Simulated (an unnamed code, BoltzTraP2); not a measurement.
# CdTe: band edges, effective masses and transport

How do electrons and holes move in CdTe? Find the band edges, their curvature and the transport coefficients against doping.

Main program and level: unnamed code; DFT LDA, scalar-relativistic, plane waves, PAW.

## Step 1: Set-up

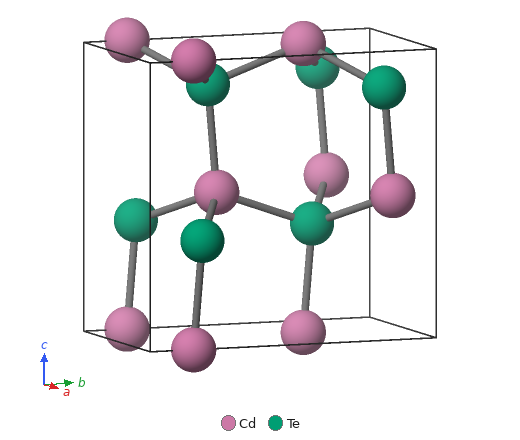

Start, viewed slightly off an axis; cadmium pink, tellurium teal. This picture shows the conventional cell, with its axes. Some periodic images of atoms are drawn too.

Coordinates:

```cif
data_structure
_symmetry_space_group_name_H-M 'Cmc2_1'
_symmetry_Int_Tables_number 36
_cell_length_a 4.7211
_cell_length_b 8.0723
_cell_length_c 7.6369
_cell_angle_alpha 90.000
_cell_angle_beta 90.000
_cell_angle_gamma 90.000
_cell_volume 291.04
loop_
_atom_site_label
_atom_site_type_symbol
_atom_site_symmetry_multiplicity
_atom_site_Wyckoff_symbol
_atom_site_fract_x
_atom_site_fract_y
_atom_site_fract_z
_atom_site_occupancy
Cd1 Cd 4 a 0.50000 0.65153 0.99983 1
Te1 Te 4 a 0.50000 0.31781 0.87517 1
```

## Step 2: A first look on a coarse mesh

A coarse mesh with broad smearing shows cheaply whether there is a gap and how far the cell is from rest. The later settings follow from it.

Contents of input.yaml:

```yaml
crystal:
  lattice:
    - [2.360541, -4.03615, 0.0]
    - [2.360541, 4.03615, 0.0]
    - [0.0, 0.0, 7.636903]
  atoms:
    - { symbol: Cd, position: [0.151527, 0.848473, 0.000173] }
    - { symbol: Cd, position: [0.848473, 0.151527, 0.500173] }
    - { symbol: Te, position: [0.81781, 0.18219, 0.124827] }
    - { symbol: Te, position: [0.18219, 0.81781, 0.624827] }
kpoints:
  mp_grid: { grid: [4, 4, 4] }
hamiltonian:
  xc: lda
scf:
  occupations: { method: gaussian, width: 0.1 }
output:
  forces: true
  stress: true
  eigenvalues: true
```

Started as:

```
> dft run input.yaml --threads 2 --pin off --max-ram 5120MiB --backend cpu --events-out ev --progress --plain --runs-dir out
```

Numbers of over 12 decimals in the logs are rounded to 6 here.

Output:

```text
Engine: dft, x86_64-unknown-linux-gnu
Pseudopotentials: kind: paw
Pseudopotential: Cd, paw, valence charge 20, recommended cutoff 420 eV (normal), Cd.paw
Pseudopotential: Te, paw, valence charge 16, recommended cutoff 420 eV (normal), Te.paw
Functional definition: SPW92
  exchange = slater_x
  correlation = pw_c
Crystal: 4 atoms, lattice volume = 145.521 Å³
Basis set: ecut = 420 eV, 2819 PW (Γ)
Bands: 44, of which v1, the nominal top of the filled ones, is band 36 counted from 1 (35 counted from 0)
Symmetry: 4 space group operations
Space group: Cmc21 (ITA 36), of the structure as read, at distance tolerance 5.3e-5 Å
k-points: 21 of 64 (time reversal used)
Non-local potential: Cd, projectors of the file, l = 0: 3, l = 1: 2, l = 2: 2, l = 3: 1
Non-local potential: Te, projectors of the file, l = 0: 2, l = 1: 2, l = 2: 2, l = 3: 2
PAW form: soft (Blöchl's): semilocal exchange-correlation on the pseudo side does not see the compensation charge
PAW frozen core: Cd, regenerated for the run's functional, and the local potential with it (the file was generated under x = pbe(κ = 0.804, μ = 0.219515), c = pbe(β = 0.066725))
PAW frozen core: Te, regenerated for the run's functional, and the local potential with it (the file was generated under x = pbe(κ = 0.804, μ = 0.219515), c = pbe(β = 0.066725))
PAW one-centre angular grid: Cd, 590 points (default); XC on 64 Gauss nodes
PAW one-centre angular grid: Te, 590 points (default); XC on 64 Gauss nodes
Initial density: superposition of atomic densities (neutral atoms: chi_scale 0, normalization atom), corrected by the library's trained network
Initial wavefunctions: pseudopotential atomic-orbital guess
Functional: x = slater, c = lda
SCF iter   1: F=—  HF=-29891.371364 eV  |F-HF|=—  |Δ(HF+E_count)|=         —  Δρ=6.12e-3  dr2=3.84e-2  ethr=1.77e-3  ⟨swp⟩=8.1  Hψ=3828  notcnv=0
preconditioner: auto → Resta (q_TF=auto, 2.426 Å⁻¹)  ε∞=3.8  [insulator: Δε(μ)=0.307 eV  Ē_g=10.942 eV  σ=0.100 eV  W_gap=0.97  n_scr=34 (ndim 8)  ℏωp=18.5 eV  f_vac=0.205  D(μ)=0.04/eV (n_scr^D=0)  ε∞_Penn≈3.8]
SCF iter   2: F=—  HF=-29891.359268 eV  |F-HF|=—  |Δ(HF+E_count)|=   1.21e-2  Δρ=2.41e-3  dr2=7.03e-3  ethr=5.34e-5  ⟨swp⟩=2.7  Hψ=1885  notcnv=0
SCF iter   3: F=—  HF=-29891.357800 eV  |F-HF|=—  |Δ(HF+E_count)|=   1.47e-3  Δρ=7.67e-4  dr2=6.65e-4  ethr=9.77e-6  ⟨swp⟩=2.0  Hψ=1066  notcnv=0
automatic band count: iteration 3 solves 43 bands in place of 44: the levels show a gap, and the empty bands left out lie too high to hold charge; the band table lists the bands solved (type scf.n_extra_bands for more)
SCF iter   4: F=—  HF=-29891.357799 eV  |F-HF|=—  |Δ(HF+E_count)|=   5.57e-7  Δρ=1.87e-4  dr2=5.76e-5  ethr=9.24e-7  ⟨swp⟩=2.1  Hψ=1227  notcnv=0
SCF iter   5: F=—  HF=-29891.357828 eV  |F-HF|=—  |Δ(HF+E_count)|=   2.87e-5  Δρ=5.08e-5  dr2=6.24e-6  ethr=8.00e-8  ⟨swp⟩=2.6  Hψ=1312  notcnv=0
SCF iter   6: F=—  HF=-29891.357832 eV  |F-HF|=—  |Δ(HF+E_count)|=   3.82e-6  Δρ=1.30e-5  dr2=4.44e-7  ethr=8.66e-9  ⟨swp⟩=2.0  Hψ=1007  notcnv=0
SCF iter   7: F=-29891.357832 eV  HF=-29891.357832 eV  |F-HF|=1.46e-8  |Δ(HF+E_count)|=   2.87e-7  Δρ=2.83e-6  dr2=1.65e-8  ethr=1.39e-10  ⟨swp⟩=9.4  Hψ=3625  notcnv=0
SCF 1 converged in 7 iterations: F = -29891.357832 eV  dr2 = 1.65e-8
  greatest PAW one-centre occupation: 1.000 electrons in one spin orbital (limit 2), on the Cd atom at site 1 (counted from 0), in its partial waves of l = 0
SCF converged after 7 iterations
Free energy (F): -29891.357832 eV
Harris-Foulkes:  -29891.357832 eV  (|F-HF|=1.46e-8)
Internal energy: -29891.357718 eV  (E = F + TS)
E sigma→0 (E₀):  -29891.357775 eV
Entropy (-TS):   -0.000114 eV (-0.029 meV/atom)
Fermi energy:    6.437380 eV
--- Per-component energies (eV) ---
  E_band       = -1652.538829
  E_kinetic    = 1371.208726
  E_local      = -11167.032481  (includes V_loc(G=0)·N_el)
  E_nonlocal   = -527.574757
  E_hartree    = 5585.259168
  E_xc         = -596.418692
  E_vxc        = -649.557168  (∫ρ·V_xc dr)
  E_paw        = -16916.023328  (= ΣΔE_a)
  E_vpaw       = -1850.107220  (= ΣTr[D̂ρ^β])
  E_aug_tail   = -0.000332  (compensation charges beyond the density's cutoff)
  E_ewald      = -7643.666481
  E_core_change = 2.890460  (= ΣΔE_core)
  E_smearing   = -0.000114  (= −TS)
  E_closure    = -0.000000  (closes the sum)
  Σ components = -29891.357832   (vs F -29891.357832, Δ=0.00e0)
--- Forces (eV/Å), atoms counted from 1 ---
  atom   1  Cd    -0.00000000    -0.03618239    -0.02247069
  atom   2  Cd     0.00000000     0.03618239    -0.02247069
  atom   3  Te     0.00000000    -0.08947314     0.02247817
  atom   4  Te     0.00000000     0.08947314     0.02247817
  max |Σ_I F_I| component: 1.50e-5 eV/Å
--- Stress (GPa, compression-positive) ---
       -3.476365       0.000000      -0.000000
        0.000000      -3.606757       0.000000
       -0.000000       0.000000      -3.645077
  P = ⅓ Tr σ = -3.5761 GPa (-35.761 kbar)
--- Band table (eV; the first three rows and the last of 21) ---
  k-point 0: bands = [... 32 lower, 5.5594, 6.2220, 6.2284, 6.2614, 6.6042, 7.6271, 10.5744, 10.8845, ... 3 higher]
  k-point 1: bands = [... 32 lower, 5.6032, 5.6614, 6.1237, 6.1332, 7.6414, 7.7447, 10.7255, 10.7274, ... 3 higher]
  k-point 2: bands = [... 32 lower, 5.8526, 5.8526, 5.8834, 5.8834, 7.9728, 7.9728, 11.0577, 11.0577, ... 3 higher]
  k-point 20: bands = [... 32 lower, 4.9060, 4.9060, 4.9727, 4.9727, 8.4456, 8.4456, 9.9634, 9.9634, ... 3 higher]
```

The job ended after 3.5 s (2 threads of Intel Xeon Platinum 8488C (Sapphire Rapids), shared host; peak memory 0.45 GiB).

Reading the cycles: dr2 is the Hartree energy of the density residual (eV), the measure of convergence; HF is the Harris–Foulkes estimate of the energy, which meets the free energy F at convergence.

A gap read on the k-mesh alone can miss the band edges.

Numbers from this step:

* free energy: -29891.3578 eV
* energy at zero smearing: -29891.3578 eV
* pressure: -3.576 GPa
* energy per atom: -7472.8394 eV
* volume per atom: 36.38 Å³
* VBM k: 0, 0, 0
* CBM k: 0, 0, 0
* gap on the ground-state mesh: 0.3428 eV
* direct gap on the ground-state mesh: 0.3428 eV

Force by atom:

```csv
atom,x (eV/Å),y (eV/Å),z (eV/Å),size
Cd1,0.0000,-0.0362,-0.0225,0.0426
Cd2,0.0000,0.0362,-0.0225,0.0426
Te3,0.0000,-0.0895,0.0225,0.0923
Te4,0.0000,0.0895,0.0225,0.0923
```

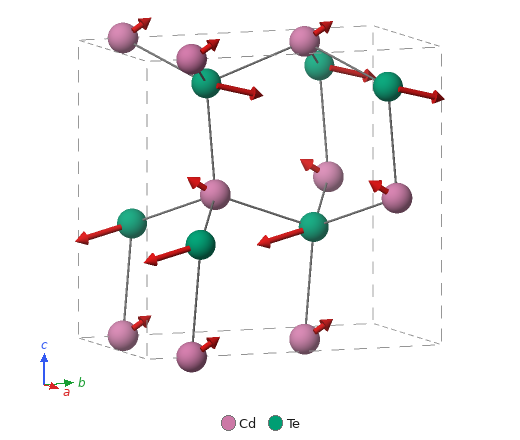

Force as arrows, the longest 0.0923 eV/Å. Some periodic images of atoms are drawn too.

The cell starts stretched (-3.6 GPa), and the mesh shows a gap of 0.34 eV.

## Step 3: Relaxation, k-mesh 10×10×6

Band edges move by tens of meV for each per cent of volume, so cell and ions are relaxed before anything is read from the bands.

input.yaml, the sections that differ from step 2:

```yaml
kpoints:
  mp_grid: { grid: [10, 10, 6] }
scf:
  occupations: { method: gaussian, width: 0.02 }
relax:
  adjacent_minimum: "off"
  f_tol: 0.005
  max_steps: 80
  cell: { stress_tol: 0.05 }
# crystal, hamiltonian, output: as in step 2
```

Output:

```text
[...]
Crystal: 4 atoms, lattice volume = 145.521 Å³
Basis set: ecut = 420 eV, 2819 PW (Γ)
Bands: 44, of which v1, the nominal top of the filled ones, is band 36 counted from 1 (35 counted from 0)
Symmetry: 4 space group operations
[...]
k-points: 124 of 600 (time reversal used)
[...]
SCF iter   1: F=—  HF=-29891.435461 eV  |F-HF|=—  |Δ(HF+E_count)|=         —  Δρ=6.36e-3  dr2=4.62e-2  ethr=1.77e-3  ⟨swp⟩=7.6  Hψ=22191  notcnv=0  defer=9
[...]
SCF iter   7: F=-29891.419535 eV  HF=-29891.419535 eV  |F-HF|=1.49e-8  |Δ(HF+E_count)|=   3.41e-7  Δρ=2.94e-6  dr2=1.72e-8  ethr=1.39e-10  ⟨swp⟩=10.3  Hψ=23674  notcnv=0
SCF 1 converged in 7 iterations: F = -29891.419535 eV  dr2 = 1.72e-8
[...]
relax step   1: F+E_penalty+E_count = -29891.41953489 eV  Δ(F+E_penalty+E_count) = +0.000e0 eV  max|allowed force component| = 9.120e-2 eV/Å  Δτ_max = 0.0000 Å  P = -3.675 GPa  Ω = 145.521 Å³  (7 SCF iters, dr2 threshold 1.00e-7 eV, accepted)
Crystal: 4 atoms, lattice volume = 125.972 Å³
Basis set: ecut = 420 eV, 2491 PW (Γ)
[...]
iter 1 solved again at ethr=3.00e-5 eV; its pass at ethr=3.10e-3 eV (dr2=2.16e-2 eV) is discarded
[...]
SCF iter   6: F=-29891.570379 eV  HF=-29891.570379 eV  |F-HF|=1.69e-7  |Δ(HF+E_count)|=   3.44e-6  Δρ=1.64e-5  dr2=3.29e-7  ethr=5.56e-10  ⟨swp⟩=5.3  Hψ=26117  notcnv=0
SCF 2 converged in 6 iterations: F = -29891.570379 eV  dr2 = 3.29e-7
relax step   2: F+E_penalty+E_count = -29891.57037931 eV  Δ(F+E_penalty+E_count) = -1.508e-1 eV  max|allowed force component| = 7.883e-2 eV/Å  Δτ_max = 0.0810 Å  P = +2.255 GPa  Ω = 125.972 Å³  energy of the carried Pulay correction = +3.206e-3 eV  (6 SCF iters, dr2 threshold 4.00e-7 eV, accepted)
Crystal: 4 atoms, lattice volume = 132.822 Å³
Basis set: ecut = 420 eV, 2599 PW (Γ)
[...]
SCF iter   6: F=-29891.607825 eV  HF=-29891.607825 eV  |F-HF|=2.63e-8  |Δ(HF+E_count)|=   4.97e-7  Δρ=6.28e-6  dr2=5.76e-8  ethr=5.56e-10  ⟨swp⟩=6.3  Hψ=22810  notcnv=0
SCF 3 converged in 6 iterations: F = -29891.607825 eV  dr2 = 5.76e-8
relax step   3: F+E_penalty+E_count = -29891.60782536 eV  Δ(F+E_penalty+E_count) = -3.745e-2 eV  max|allowed force component| = 2.762e-2 eV/Å  Δτ_max = 0.0238 Å  P = -0.398 GPa  Ω = 132.822 Å³  energy of the carried Pulay correction = +2.031e-3 eV  (6 SCF iters, dr2 threshold 4.00e-7 eV, accepted)
[...]
relax step   4: F+E_penalty+E_count = -29891.61011951 eV  Δ(F+E_penalty+E_count) = -2.294e-3 eV  max|allowed force component| = 2.944e-3 eV/Å  Δτ_max = 0.0199 Å  P = -0.019 GPa  Ω = 131.714 Å³  energy of the carried Pulay correction = +2.217e-3 eV  (5 SCF iters, dr2 threshold 4.00e-7 eV, accepted)
[...]
relax step   5: F+E_penalty+E_count = -29891.61018569 eV  Δ(F+E_penalty+E_count) = -6.619e-5 eV  max|allowed force component| = 5.198e-4 eV/Å  Δτ_max = 0.0053 Å  P = -0.000 GPa  Ω = 131.661 Å³  energy of the carried Pulay correction = +2.226e-3 eV  (5 SCF iters, dr2 threshold 7.05e-9 eV, accepted)
[...]
SCF iter   6: F=-29891.607950 eV  HF=-29891.607950 eV  |F-HF|=3.64e-12  |Δ(HF+E_count)|=  7.28e-12  Δρ=3.33e-8  dr2=1.38e-12  ethr=1.00e-12  ⟨swp⟩=5.0  Hψ=17547  notcnv=0
SCF 6 converged in 6 iterations: F = -29891.607950 eV  dr2 = 1.38e-12
relax step   6: F+E_penalty+E_count = -29891.60794993 eV  Δ(F+E_penalty+E_count) = +2.236e-3 eV  max|allowed force component| = 4.955e-4 eV/Å  Δτ_max = 0.0000 Å  P = -0.004 GPa  Ω = 131.661 Å³  stress off target by 6.04e-3 GPa  SCF on the basis re-selected at this cell (its energy is not comparable with the rows above)  (6 SCF iters)
basis re-selected at this cell: Δ(F+E_penalty+E_count) = +2.236e-3 eV, ΔP = -0.003 GPa vs the last step (what re-selecting the basis moved, of the pressure what is left beyond the Pulay correction that the steps carried, after the strain that the cell walked since its last selection, with what the two solves' SCF thresholds leave and, on support functions, any second-order correction that the steps lacked; it is no measure of the basis error at this ecutwfc). The dense FFT grid was sized anew with the basis: this SCF ran on 32×32×50 points, the steps before it on 32×32×54, so part of this shift can come from that change (see relax.cell in the input reference). [rest of the remark cut]
SCF converged after 6 iterations
Free energy (F): -29891.607950 eV
[...]
Internal energy: -29891.607950 eV  (E = F + TS)
E sigma→0 (E₀):  -29891.607950 eV
Fermi energy:    7.968224 eV
[...]
--- Forces (eV/Å), atoms counted from 1 ---
  atom   1  Cd    -0.00000000    -0.00049552    -0.00001047
  atom   2  Cd     0.00000000     0.00049552    -0.00001047
  atom   3  Te     0.00000000    -0.00032975     0.00001143
  atom   4  Te    -0.00000000     0.00032975     0.00001143
  max |Σ_I F_I| component: 1.93e-6 eV/Å
--- Stress (GPa, compression-positive) ---
       -0.001299       0.000000       0.000000
        0.000000      -0.006040       0.000000
        0.000000       0.000000      -0.003173
  P = ⅓ Tr σ = -0.0035 GPa (-0.035 kbar)
--- Band table (eV; the first three rows and the last of 124) ---
  k-point 0: bands = [... 32 lower, 6.7853, 7.5540, 7.6405, 7.6415, 8.2948, 9.1458, 12.0772, 12.0797, ... 4 higher]
  k-point 1: bands = [... 32 lower, 6.8349, 6.8355, 7.5740, 7.5750, 8.9648, 9.2040, 12.1322, 12.1335, ... 4 higher]
  k-point 2: bands = [... 32 lower, 6.9762, 6.9768, 7.4007, 7.4015, 9.3659, 9.5387, 12.1501, 12.2958, ... 4 higher]
  k-point 123: bands = [... 32 lower, 6.0912, 6.0912, 6.1536, 6.1536, 9.7488, 9.7488, 11.3247, 11.3247, ... 4 higher]
--- Relaxed structure (5 steps of the walk, 5 accepted, 1 SCFs on fresh bases) ---
  F+E_penalty+E_count = -29891.60794993 eV   max|allowed force component| = 4.955e-4 eV/Å   (the final SCF, on the basis selected at the relaxed cell)
  cell:  # Å, volume = 131.6607 Å³
    - [2.261957, -3.918078, -2.717368654043761e-17]
    - [2.261957, 3.918078, -2.7173686540437617e-17]
    - [-8.791324033843413e-17, 0, 7.427945]
  atoms:
    - { symbol: Cd, position: [0.166501, 0.833499, -0.000434866] }
    - { symbol: Cd, position: [0.833499, 0.166501, 0.499565] }
    - { symbol: Te, position: [0.833196, 0.166804, 0.125435] }
    - { symbol: Te, position: [0.166804, 0.833196, 0.625435] }
```

It took 2.1 min on 2 threads; peak memory 0.85 GiB; 4.1 min of CPU time.

Step by step:

| step | energy less that of the first step (eV) | largest force component (eV/Å) | pressure (GPa) | volume (Å³) |
| --- | --- | --- | --- | --- |
| 1 | 0.0000 | 0.0912 | -3.68 | 145.52 |
| 2 | -0.1508 | 0.0788 | 2.26 | 125.97 |
| 3 | -0.1883 | 0.0276 | -0.40 | 132.82 |
| 4 | -0.1906 | 0.0029 | -0.02 | 131.71 |
| 5 | -0.1907 | 0.0005 | 0.00 | 131.66 |
| 6* | -0.1884 | 0.0005 | 0.00 | 131.66 |

Relaxation steps marked * repeat the geometry before them on a plane-wave basis chosen anew for their cell, so energy and pressure can jump there.

The run keeps the 4 symmetry operations that it works with, so distortions that break them were not tested.

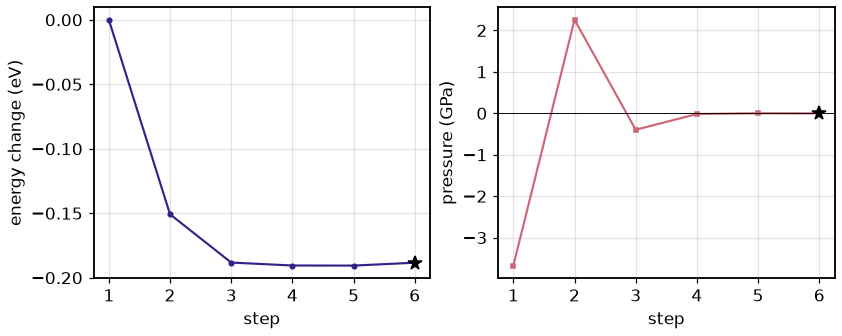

Energy and pressure along the relaxation. Stars mark steps on a basis chosen anew.

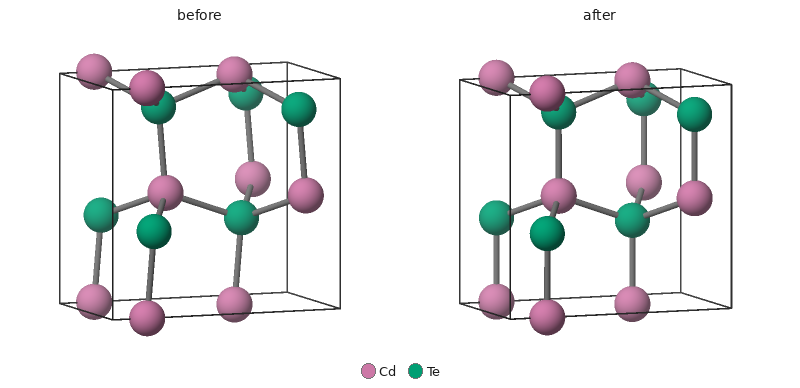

Before and after, at one scale.

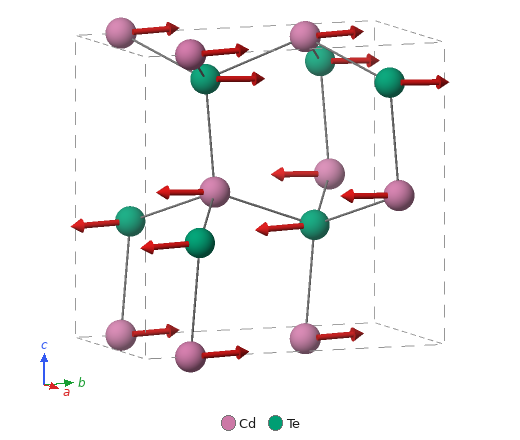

Displacements in the relaxation, exaggerated, measured against the changing cell; the longest in the cell stands for 0.12 Å. Some periodic images of atoms are drawn too.

| cell as run | before | after | change |
| --- | --- | --- | --- |
| a (Å) | 4.676 | 4.524 | -3.2 % |
| b (Å) | 4.676 | 4.524 | -3.2 % |
| c (Å) | 7.637 | 7.428 | -2.7 % |
| γ (°) | 119.36 | 120.00 | +0.5 % |
| volume (Å³/atom) | 36.38 | 32.92 | -9.5 % |

The atoms that moved most (Å, as changes of fractional coordinates times the final cell):

| atom | dx | dy | dz | length |
| --- | --- | --- | --- | --- |
| Te4 | 0.000 | 0.121 | 0.005 | 0.121 |
| Te3 | 0.000 | -0.121 | 0.005 | 0.121 |
| Cd2 | 0.000 | 0.117 | -0.005 | 0.117 |
| Cd1 | 0.000 | -0.117 | -0.005 | 0.117 |

Numbers from this step:

* free energy: -29891.6079 eV
* pressure: -0.003504 GPa
* energy per atom: -7472.9020 eV
* volume per atom: 32.92 Å³
* gap on the ground-state mesh: 0.6533 eV
* direct gap on the ground-state mesh: 0.6533 eV

The relaxation ends with a largest force component of 5.0e-4 eV/Å and a pressure of 0.00 GPa.

## Step 4: Relaxing the structure, k-mesh 9×9×4

This relaxation starts from the cell in which the run before ended, with a plane-wave basis chosen for that cell.

input.yaml, the sections that differ from step 3:

```yaml
crystal:
  lattice:
    - [2.2619565409, -3.918078387, 0.0]
    - [2.2619565409, 3.918078387, 0.0]
    - [0.0, 0.0, 7.427945433]
  atoms:
    - { symbol: Cd, position: [0.1665014367, 0.8334985633, -0.0004348656] }
    - { symbol: Cd, position: [0.8334985633, 0.1665014367, 0.4995651344] }
    - { symbol: Te, position: [0.8331961063, 0.1668038937, 0.1254348656] }
    - { symbol: Te, position: [0.1668038937, 0.8331961063, 0.6254348656] }
kpoints:
  mp_grid: { grid: [9, 9, 4] }
# hamiltonian, scf, output, relax: as in step 3
```

Output:

```text
[...]
Crystal: 4 atoms, lattice volume = 131.661 Å³
Basis set: ecut = 420 eV, 2563 PW (Γ)
Bands: 44, of which v1, the nominal top of the filled ones, is band 36 counted from 1 (35 counted from 0)
Symmetry: 4 space group operations
[...]
k-points: 75 of 324 (time reversal used)
[...]
cell:  # Å, volume = 131.6607 Å³
    - [2.2619565409, -3.918078387, 0.0]
    - [2.2619565409, 3.918078387, 0.0]
    - [0.0, 0.0, 7.427945433]
  atoms:
    - { symbol: Cd, position: [0.166501, 0.8334985633, -0.000434866] }
    - { symbol: Cd, position: [0.8334985633, 0.166501, 0.499565] }
    - { symbol: Te, position: [0.8331961063, 0.166804, 0.125435] }
    - { symbol: Te, position: [0.166804, 0.8331961063, 0.6254348656] }
[key lines of the parts left out:]
SCF converged after 5 iterations
Free energy (F): -29891.607306 eV
Fermi energy:    7.968303 eV
P = ⅓ Tr σ = -0.0050 GPa (-0.050 kbar)
```

Elapsed: 28 s, on 2 threads; peak memory 0.64 GiB; 55 s of CPU time.

Little changed from the start: no atom moved by 0.005 Å and no cell edge by 0.1 %.

This step gave:

| Item | Value |
| --- | --- |
| free energy | -29891.6073 eV |
| pressure | -0.005026 GPa |
| energy per atom | -7472.9018 eV |

## Step 5: Tight relaxation

The runs that follow take small differences, which need a base closer to rest than an ordinary relaxation gives.

Edit input.yaml of step 4 so:

```diff
@@ -15,3 +15,3 @@
 scf:
-  occupations: { method: gaussian, width: 0.02 }
+  occupations: { method: fixed }
 output:
@@ -22,4 +22,4 @@
   adjacent_minimum: "off"
-  f_tol: 0.005
-  max_steps: 80
-  cell: { stress_tol: 0.05 }
+  f_tol: 0.001
+  max_steps: 60
+  cell: { stress_tol: 0.01 }
```

Output:

```text
[...]
Crystal: 4 atoms, lattice volume = 131.661 Å³
Basis set: ecut = 420 eV, 2563 PW (Γ)
Bands: 44, of which v1, the nominal top of the filled ones, is band 36 counted from 1 (35 counted from 0)
Symmetry: 4 space group operations
[...]
k-points: 75 of 324 (time reversal used)
[...]
cell:  # Å, volume = 131.6607 Å³
    - [2.2619565409, -3.918078387, 0.0]
    - [2.2619565409, 3.918078387, 0.0]
    - [0.0, 0.0, 7.427945433]
  atoms:
    - { symbol: Cd, position: [0.166501, 0.8334985633, -0.000434866] }
    - { symbol: Cd, position: [0.8334985633, 0.166501, 0.499565] }
    - { symbol: Te, position: [0.8331961063, 0.166804, 0.125435] }
    - { symbol: Te, position: [0.166804, 0.8331961063, 0.6254348656] }
[key lines of the parts left out:]
SCF converged after 6 iterations
Free energy (F): -29891.607306 eV
Fermi energy:    7.641617 eV
P = ⅓ Tr σ = -0.0050 GPa (-0.050 kbar)
```

The job ended after 26 s (2 threads; peak memory 0.64 GiB; 52 s of CPU time).

Little changed from the start: no atom moved by 0.005 Å and no cell edge by 0.1 %.

Numbers from this step:

| Quantity | Value |
| --- | --- |
| pressure | -0.005025 GPa |

(Part 1 of 4 ends here.)

[Launcher and loader lines and one remark on files are left out of these logs.]

[Logs are printed without paths, hosts, clocks, repeated set-up lines and the standing remarks that a program may print on its own settings, such as how far it seeks lower states.]

[Hosts, paths, dates, database ids (printed as entryN), source tags and the programs' standing remarks are cut or masked in the printed files.]
